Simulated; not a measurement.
# What the image correction does: V_O(1) in ZnP₂O₆

An O vacancy (V_O(1)) in ZnP₂O₆ (C2/c), in a supercell of 72 atoms. The energies are PBEsol results of an electronic-structure code. The number in brackets tells inequivalent sites apart, in the order of the run's input. The same total energies are turned into formation energies twice: with the image charges screened by the host's static dielectric constant, and with no image correction.

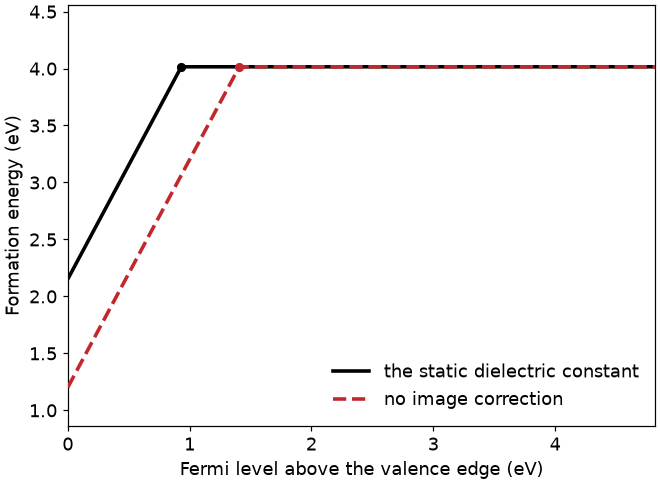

| charge state | static dielectric constant (eV) | no image correction (eV) | difference (eV) |
| --- | --- | --- | --- |
| +2 | 2.15 | 1.20 | −0.95 |
| +1 | 3.22 | 3.03 | −0.19 |
| 0 | 4.02 | 4.02 | 0.00 |
| −1 | 9.09 | 8.88 | −0.20 |

A very large dielectric constant was given, which removes the image correction; the state +2 shifts down by 0.95 eV, while the neutral one stays. ε(+2/0) moves from 0.93 to 1.41 eV above the valence edge. Energies are for the Fermi level at the valence edge, with pure elements as references.

Values given without a source come from calculations.

Wall times in the study that this comes from, which may hold more runs than are used here, all on 4 threads of Arm Neoverse V2, shared host:

| run | level | formula | atoms | charge | k-mesh | cutoff | runs | wall time |
| --- | --- | --- | --- | --- | --- | --- | --- | --- |
| relaxation of atoms | PBEsol, spin-polarised | Zn8P16O47 | 71 | -1 | 1×1×1 | 420 eV | 1 | 7.5 min |
| relaxation of atoms | PBEsol | Zn8P16O47 | 71 | 0 | 1×1×1 | 420 eV | 1 | 1.8 min |
| relaxation of atoms | PBEsol, spin-polarised | Zn8P16O47 | 71 | +1 | 1×1×1 | 420 eV | 1 | 2.7 min |
| relaxation of atoms | PBEsol | Zn8P16O47 | 71 | +2 | 1×1×1 | 420 eV | 1 | 3.3 min |
| relaxation of atoms | PBEsol | ZnP2O6 | 36 | 0 | 1×1×2 | 420 eV | 1 | 7.3 s |
| SCF and bands | PBEsol | ZnP2O6 | 18 | 0 | 5×5×6 | 420 eV | 2 | 55 to 56 s each |
| SCF and fields at the nuclei, from a saved state | PBEsol, spin-polarised | Zn8P16O47 | 71 | -1 | 2×2×2 | 420 eV | 1 | 2.7 min |
| SCF, from a saved state | PBEsol | Zn8P16O47 | 71 | 0 | 2×2×2 | 420 eV | 4 | 77 to 81 s each |
| SCF and fields at the nuclei, from a saved state | PBEsol, spin-polarised | Zn8P16O47 | 71 | +1 | 2×2×2 | 420 eV | 1 | 2.4 min |
| SCF, from a saved state | PBEsol | Zn8P16O47 | 71 | +2 | 2×2×2 | 420 eV | 1 | 77 s |
| SCF | PBEsol | ZnP2O6 | 36 | 0 | 2×2×4 | 420 eV | 1 | 20 s |
| place-levels (post-processing) | PBEsol | Zn8P16O47 | 71 | 0 | – | – | 1 | 0.4 s |
| place-levels (post-processing) (altered settings) | PBEsol | Zn8P16O47 | 71 | 0 | – | – | 1 | 0.36 s |

Each time is that of one step. Some steps read the files of earlier runs, which need not all be listed here.
